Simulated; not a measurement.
# Al vacancy in Al₂HgS₄: how the atoms around it move

An Al vacancy in Al₂HgS₄, a crystal with space group Fd3̄m: charge state −1, in a supercell of 55 atoms whose total spin moment was set to 2 μB. The atoms were relaxed with LDA.

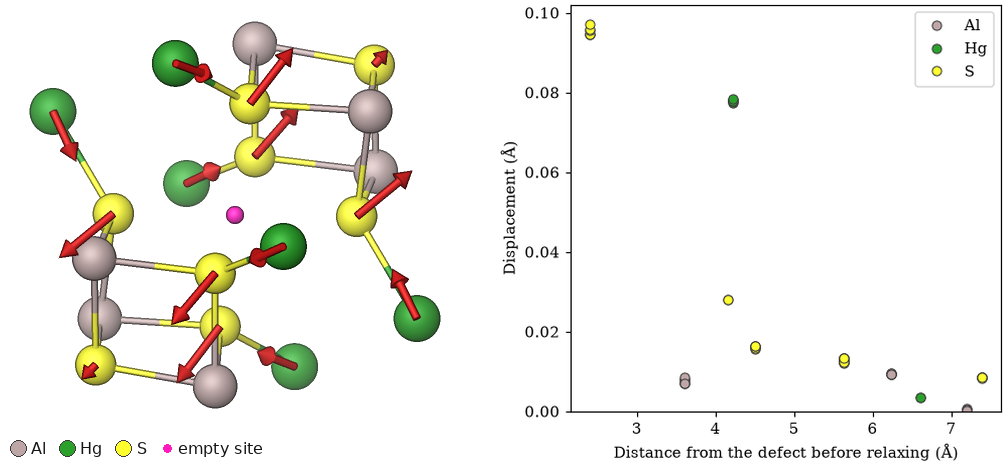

Left: the surroundings of the defect before relaxing, with arrows 15 times as long as the displacements. Right: how far each atom moves.

The nearest neighbours of the empty site are six S. Their distance from it grows from 2.41 to 2.48 Å on average. The largest displacement is 0.10 Å; beyond 5.1 Å, half the shortest distance between a defect and its periodic image, no atom moves by more than 0.02 Å.

Run time: 82 s on 4 threads of Arm Neoverse V2, shared host (relaxation of atoms, LDA, spin-polarised, Al15Hg8S32, 55 atoms, charge -1, k-mesh 1×1×1, cutoff 420 eV).
